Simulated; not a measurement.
# Counting the atoms in a cell of RbCdF₃

RbCdF₃, cubic, space group Pm3̄m (No. 221), with a = 4.327 Å. Cell and atoms were relaxed with LDA.

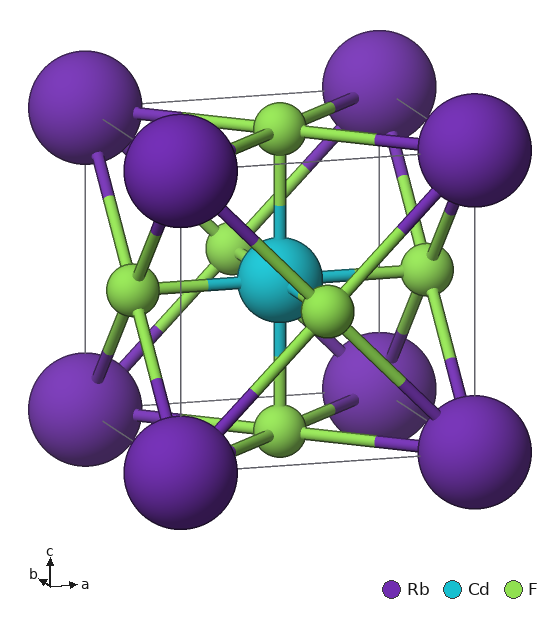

An atom on a face belongs half to this cell, one on an edge a quarter and one at a corner an eighth, since the neighbouring cells share it. That gives:

```
element        place  drawn  share of each  atoms
     Rb  at a corner      8            1/8      1
     Cd       inside      1              1      1
      F    on a face      6            1/2      3
```

So the cell holds 1 Rb, 1 Cd and 3 F, which is one formula unit of RbCdF₃.

Its volume is 81.03 Å³ and the atoms in it weigh 254.88 u, so the density is 254.88 × 1.6605 / 81.03 = 5.22 g/cm³.

The run says nothing on whether this crystal structure is the stable one.

The run (cell relaxation, LDA, RbCdF3, 5 atoms, k-mesh 6×6×6, cutoff 420 eV) took 3.8 s on 1 thread of AMD EPYC 9R45 (Zen 5), shared host.
